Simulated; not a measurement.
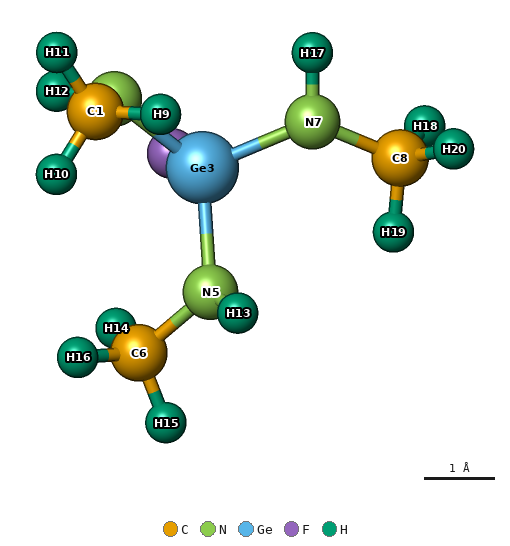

**Figure 1.** The structure as given in the input (ball-and-stick view, seen at a tilt; atoms are numbered from 1 in the order of the input). Sticks mark near contacts. Bond lengths as drawn: C–H 1.09 to 1.10 Å, C–N 1.45 Å, F–Ge 1.75 Å, Ge–N 1.80 to 1.82 Å and H–N 1.01 Å.

# Run report: C$_{3}$H$_{12}$FGeN$_{3}$, molecular dynamics (part 1 of 2)

The run: molecular dynamics of C$_{3}$H$_{12}$FGeN$_{3}$. Method and program: RKS r2SCAN-d3bjatm/def2-SVP.

The geometry comes from this level: PBE0-D4/def2-TZVP. Figures and captions count atoms from 1; the log counts them from 0 in places.

The input
```yaml
crystal:
  periodic: [false, false, false]
  atoms:
    - {symbol: C, position_ang: [-2.480865, 0.782033, -0.589451]}
    - {symbol: N, position_ang: [-1.584176, -0.222995, -1.126784]}
    - {symbol: Ge, position_ang: [0.102457, -0.399285, -0.470516]}
    - {symbol: F, position_ang: [0.528312, -1.998238, -1.033218]}
    - {symbol: N, position_ang: [0.467507, -0.474095, 1.305188]}
    - {symbol: C, position_ang: [0.013854, -1.581467, 2.123358]}
    - {symbol: N, position_ang: [1.072099, 0.963149, -1.133558]}
    - {symbol: C, position_ang: [2.476433, 1.168779, -0.841628]}
    - {symbol: H, position_ang: [-1.950606, 1.733231, -0.497491]}
    - {symbol: H, position_ang: [-2.897157, 0.538718, 0.397948]}
    - {symbol: H, position_ang: [-3.317461, 0.949624, -1.273805]}
    - {symbol: H, position_ang: [-2.035979, -1.109227, -1.297250]}
    - {symbol: H, position_ang: [0.423896, 0.417383, 1.775316]}
    - {symbol: H, position_ang: [0.152472, -2.515002, 1.575176]}
    - {symbol: H, position_ang: [0.614012, -1.651413, 3.035149]}
    - {symbol: H, position_ang: [-1.042438, -1.519667, 2.418456]}
    - {symbol: H, position_ang: [0.799529, 1.245644, -2.062312]}
    - {symbol: H, position_ang: [3.145527, 0.656747, -1.543560]}
    - {symbol: H, position_ang: [2.698136, 0.790251, 0.157641]}
    - {symbol: H, position_ang: [2.722848, 2.235230, -0.852660]}
basis:
  gaussian: {orbitals: def2-SVP}
hamiltonian: {xc: {name: r2SCAN}, dispersion: d3bjatm}
md: {timestep: 1 fs, n_steps: 30, ensemble: nve, temperature: 500, initial_velocities: maxwell_boltzmann, seed: 554}
```

Machine: 4 CPU threads, shared host.

Launched with:
```bash
dft run in.yaml --threads 4 --pin off --events-out ev --progress --plain --max-ram 46080MiB --backend cuda --devices 0, --max-vram 37GiB
```

The program's output
```
Functional definition: r2SCAN
  name "r2SCAN"
  cite "Furness, Kaplan, Ning, Perdew & Sun, J. Phys. Chem. Lett. 11, 8208 (2020) doi:10.1021/acs.jpclett.0c02405"
  cite "Furness, Kaplan, Ning, Perdew & Sun, J. Phys. Chem. Lett. 11, 9248 (2020) doi:10.1021/acs.jpclett.0c03077"
  parent r2scan
  parameter k0 = 0.174
  parameter k1 = 0.065
  parameter a1 = 4.9479
  exchange = r2scan_x(k0 = k0, k1 = k1, a1 = a1)
  correlation = r2scan_c
2185 factors; their error is unknown
mean field evaluation 1: about -66972.9166 eV, gradient 9.7e1 eV
mean field evaluation 2: about -66947.5172 eV, gradient 1.4e2 eV
mean field evaluation 4: about -66992.7448 eV, gradient 7.7e0 eV
mean field evaluation 8: about -66992.7388 eV, gradient 3.9e-1 eV
mean field evaluation 16: about -66992.7391 eV, gradient 1.6e-4 eV
mean field -66992.73909748 eV, -2461.9377525228 hartree, gradient 1.6e-5 eV, S^2 0.000000; 0 other end points of the search recorded, 0 dependent functions left out
the calculation of the forces begins
reference -66992.73911107 eV, -2461.9377530224 hartree; 46, 46 occupied and 144, 144 virtual orbitals, 2185 factors
md step     0: t =     0.00 fs  T =   500.0 K  F+E_penalty+E_count = -66992.88068742 eV  E_kin = 1.163340 eV  conserved = -66991.71734743 eV  (29 SCF iters)
these checks for a lower state are left out or cut short: starts, cluster_reference, orbital_swaps, neighbouring_geometries, increment
2185 factors; their error is unknown
mean field -66992.63048808 eV, -2461.9337612009 hartree, gradient 2.2e-5 eV, S^2 0.000000; 0 other end points of the search recorded, 0 dependent functions left out
the calculation of the forces begins
reference -66992.63050167 eV, -2461.9337617004 hartree; 46, 46 occupied and 144, 144 virtual orbitals, 2185 factors
md step     1: t =     1.00 fs  T =   457.6 K  F+E_penalty+E_count = -66992.77182644 eV  E_kin = 1.064761 eV  conserved = -66991.70706561 eV  (30 SCF iters, 3 dispersion substeps)
[... from here on the SCF iterations and repeated set-up lines of each step are left out, up to the last step ...]
md step     2: t =     2.00 fs  T =   400.5 K  F+E_penalty+E_count = -66992.62865738 eV  E_kin = 0.931784 eV  conserved = -66991.69687319 eV  (31 SCF iters, 3 dispersion substeps)
md step     3: t =     3.00 fs  T =   381.5 K  F+E_penalty+E_count = -66992.59168778 eV  E_kin = 0.887740 eV  conserved = -66991.70394810 eV  (31 SCF iters, 3 dispersion substeps)
md step     4: t =     4.00 fs  T =   369.9 K  F+E_penalty+E_count = -66992.57117887 eV  E_kin = 0.860719 eV  conserved = -66991.71045997 eV  (31 SCF iters, 3 dispersion substeps)
md step     5: t =     5.00 fs  T =   327.3 K  F+E_penalty+E_count = -66992.46821247 eV  E_kin = 0.761517 eV  conserved = -66991.70669591 eV  (31 SCF iters, 3 dispersion substeps)
md step     6: t =     6.00 fs  T =   271.1 K  F+E_penalty+E_count = -66992.33028323 eV  E_kin = 0.630690 eV  conserved = -66991.69959345 eV  (31 SCF iters, 3 dispersion substeps)
md step     7: t =     7.00 fs  T =   244.2 K  F+E_penalty+E_count = -66992.26436230 eV  E_kin = 0.568163 eV  conserved = -66991.69619958 eV  (32 SCF iters, 3 dispersion substeps)
md step     8: t =     8.00 fs  T =   265.8 K  F+E_penalty+E_count = -66992.31975403 eV  E_kin = 0.618460 eV  conserved = -66991.70129448 eV  (32 SCF iters, 3 dispersion substeps)
md step     9: t =     9.00 fs  T =   305.3 K  F+E_penalty+E_count = -66992.42016667 eV  E_kin = 0.710279 eV  conserved = -66991.70988770 eV  (31 SCF iters, 3 dispersion substeps)
md step    10: t =    10.00 fs  T =   317.2 K  F+E_penalty+E_count = -66992.44681242 eV  E_kin = 0.737965 eV  conserved = -66991.70884693 eV  (31 SCF iters, 3 dispersion substeps)
md step    11: t =    11.00 fs  T =   306.6 K  F+E_penalty+E_count = -66992.41530394 eV  E_kin = 0.713312 eV  conserved = -66991.70199181 eV  (32 SCF iters, 3 dispersion substeps)
md step    12: t =    12.00 fs  T =   306.8 K  F+E_penalty+E_count = -66992.41746485 eV  E_kin = 0.713805 eV  conserved = -66991.70365943 eV  (32 SCF iters, 3 dispersion substeps)
md step    13: t =    13.00 fs  T =   313.8 K  F+E_penalty+E_count = -66992.43725664 eV  E_kin = 0.730186 eV  conserved = -66991.70707071 eV  (32 SCF iters, 3 dispersion substeps)
md step    14: t =    14.00 fs  T =   307.3 K  F+E_penalty+E_count = -66992.42198900 eV  E_kin = 0.714961 eV  conserved = -66991.70702817 eV  (32 SCF iters, 3 dispersion substeps)
md step    15: t =    15.00 fs  T =   285.2 K  F+E_penalty+E_count = -66992.36809145 eV  E_kin = 0.663576 eV  conserved = -66991.70451537 eV  (32 SCF iters, 3 dispersion substeps)
md step    16: t =    16.00 fs  T =   263.4 K  F+E_penalty+E_count = -66992.31408764 eV  E_kin = 0.612817 eV  conserved = -66991.70127025 eV  (31 SCF iters, 3 dispersion substeps)
md step    17: t =    17.00 fs  T =   259.1 K  F+E_penalty+E_count = -66992.30526611 eV  E_kin = 0.602814 eV  conserved = -66991.70245200 eV  (32 SCF iters, 3 dispersion substeps)
md step    18: t =    18.00 fs  T =   264.9 K  F+E_penalty+E_count = -66992.32346507 eV  E_kin = 0.616240 eV  conserved = -66991.70722465 eV  (34 SCF iters, 3 dispersion substeps)
md step    19: t =    19.00 fs  T =   259.8 K  F+E_penalty+E_count = -66992.30950199 eV  E_kin = 0.604371 eV  conserved = -66991.70513093 eV  (31 SCF iters, 3 dispersion substeps)
md step    20: t =    20.00 fs  T =   257.1 K  F+E_penalty+E_count = -66992.29790266 eV  E_kin = 0.598183 eV  conserved = -66991.69971946 eV  (31 SCF iters, 3 dispersion substeps)
md step    21: t =    21.00 fs  T =   279.0 K  F+E_penalty+E_count = -66992.35520620 eV  E_kin = 0.649033 eV  conserved = -66991.70617345 eV  (32 SCF iters, 3 dispersion substeps)
md step    22: t =    22.00 fs  T =   294.1 K  F+E_penalty+E_count = -66992.39586343 eV  E_kin = 0.684208 eV  conserved = -66991.71165527 eV  (32 SCF iters, 3 dispersion substeps)
md step    23: t =    23.00 fs  T =   272.7 K  F+E_penalty+E_count = -66992.34081164 eV  E_kin = 0.634588 eV  conserved = -66991.70622394 eV  (32 SCF iters, 3 dispersion substeps)
md step    24: t =    24.00 fs  T =   239.8 K  F+E_penalty+E_count = -66992.25872263 eV  E_kin = 0.557969 eV  conserved = -66991.70075322 eV  (32 SCF iters, 3 dispersion substeps)
md step    25: t =    25.00 fs  T =   228.7 K  F+E_penalty+E_count = -66992.23253123 eV  E_kin = 0.532083 eV  conserved = -66991.70044814 eV  (32 SCF iters, 3 dispersion substeps)
md step    26: t =    26.00 fs  T =   243.4 K  F+E_penalty+E_count = -66992.27035848 eV  E_kin = 0.566252 eV  conserved = -66991.70410655 eV  (31 SCF iters, 3 dispersion substeps)
md step    27: t =    27.00 fs  T =   259.7 K  F+E_penalty+E_count = -66992.31392570 eV  E_kin = 0.604273 eV  conserved = -66991.70965266 eV  (31 SCF iters, 3 dispersion substeps)
md step    28: t =    28.00 fs  T =   250.0 K  F+E_penalty+E_count = -66992.28867108 eV  E_kin = 0.581557 eV  conserved = -66991.70711365 eV  (31 SCF iters, 3 dispersion substeps)
md step    29: t =    29.00 fs  T =   234.3 K  F+E_penalty+E_count = -66992.24198518 eV  E_kin = 0.545236 eV  conserved = -66991.69674953 eV  (31 SCF iters, 3 dispersion substeps)
these checks for a lower state are left out or cut short: starts, cluster_reference, orbital_swaps, neighbouring_geometries, increment
2185 factors; their error is unknown
mean field -66992.17533051 eV, -2461.9170344689 hartree, gradient 2.2e-5 eV, S^2 0.000000; 0 other end points of the search recorded, 0 dependent functions left out
the calculation of the forces begins
reference -66992.17534451 eV, -2461.9170349835 hartree; 46, 46 occupied and 144, 144 virtual orbitals, 2185 factors
2185 factors; their error is unknown
mean field evaluation 256: about -66991.6724 eV, gradient 1.8e1 eV
mean field -66992.17533051 eV, -2461.9170344689 hartree, gradient 3.2e-5 eV, S^2 0.000000; 1 other end points of the search recorded, 0 dependent functions left out
the calculation of the forces begins
reference -66992.17534451 eV, -2461.9170349835 hartree; 46, 46 occupied and 144, 144 virtual orbitals, 2185 factors
md step    30: t =    30.00 fs  T =   264.0 K  F+E_penalty+E_count = -66992.31393715 eV  E_kin = 0.614247 eV  conserved = -66991.69968984 eV  (33 SCF iters, 3 dispersion substeps)
```

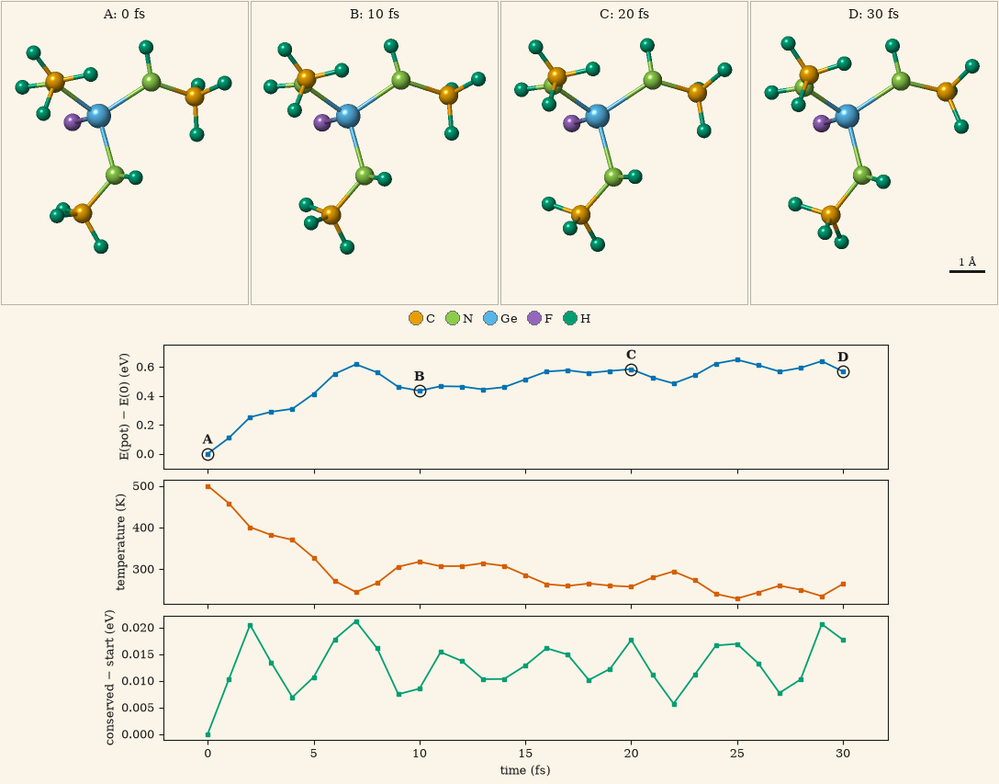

**Figure 2.** Frames of the molecular dynamics (ball-and-stick, seen at a tilt) above the curves, on which the letters mark them. The trajectory kept here has 31 frames over 30 fs. The temperature starts at 500 K, ranges from 229 to 500 K and averages 260 K over the second half. The potential energy ends 0.567 eV above its first value. The conserved quantity stays within 0.021 eV. After an unweighted best fit of the last frame on the first, the root-mean-square displacement is 0.39 Å, and H15 has moved furthest (0.82 Å).

Run time: the run behind this (20 atoms in its input) took 32 s (wall time) on one NVIDIA H100 GPU, with 4 threads of AMD EPYC 7R13. The machine and GPU were shared, and the program was a development build.
